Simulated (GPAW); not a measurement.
## PbI2 (P-3m1): refractive index against wavelength

The refractive index of PbI2 (P-3m1) along x below the direct gap (2.02 eV on the mesh) is read from one computed spectrum, n = √(Re ε). x, y and z are the Cartesian axes of the input cell.

Symmetry: P-3m1, No. 164, trigonal system. Conventional cell: a = 4.555 Å, b = 4.555 Å, c = 6.977 Å, α = 90.00°, β = 90.00°, γ = 120.00°. Pb on site a has 6 I at 3.21 Å as nearest neighbours. I on site d has 3 Pb at 3.21 Å as nearest neighbours.

Method: GPAW 26.7.0, LDA, RPA, k-mesh 12×12×6, local fields up to 80 eV, Lorentzian half width 0.1 eV.

Launch of the response step: `OMP_NUM_THREADS=1 python df.py`. The run took 13.5 min, its band step included, on 1 thread of Arm Neoverse V2 (shared host).

| wavelength (nm) | photon energy E (eV) | n |
| --- | --- | --- |
| 3000 | 0.413 | 2.5831 |
| 2000 | 0.620 | 2.5969 |
| 1550 | 0.800 | 2.6140 |
| 1310 | 0.946 | 2.6317 |
| 1064 | 1.165 | ? |

In the single-oscillator model n² − 1 = E₀E_d/(E₀² − E²), so 1/(n² − 1) = E₀/E_d − E²/(E₀E_d) is linear in E².

Working, on the rows shown:

| x = E² (eV²) | y = 1/(n² − 1) |
| --- | --- |
| 0.170801 | 0.176292 |
| 0.384302 | 0.174098 |
| 0.639837 | 0.171438 |
| 0.895757 | 0.168752 |

Means: x̄ = 0.52267, ȳ = 0.17265. Σ(x − x̄)(y − ȳ) = -0.003078, Σ(x − x̄)² = 0.2959. Slope = -0.003078 / 0.2959 = -0.0104; intercept = ȳ − slope · x̄ = 0.17808. Turned back into n, the line misses the rows shown by at most 8.5e-05.

What does the fit predict for the withheld row, and how well does it do?

At x = 1.3578 the line gives y = 0.16396, that is 2.6644. The run gave 2.6653, so the extrapolation is off by 0.00088, 1.1 % of the range in the table.

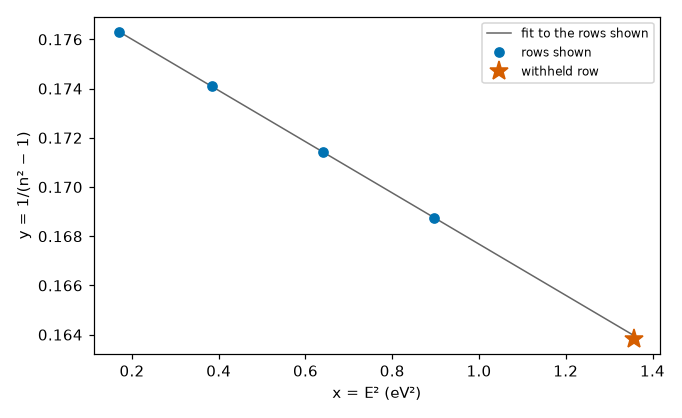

Refitted with all rows, the slope is -0.0105 and the intercept 0.17813. These give E₀ = √(intercept/−slope) = 4.12 eV and E_d = E₀/intercept = 23.1 eV; E₀ is 2.0 times the direct gap. The electronic limit at long wavelengths, without lattice vibrations, is n = √(1 + 1/intercept) = 2.572. Excitons are left out. The values come from a sum over the points of one k-mesh and carry its error, which grows as the direct gap shrinks. Spin-orbit coupling is left out.
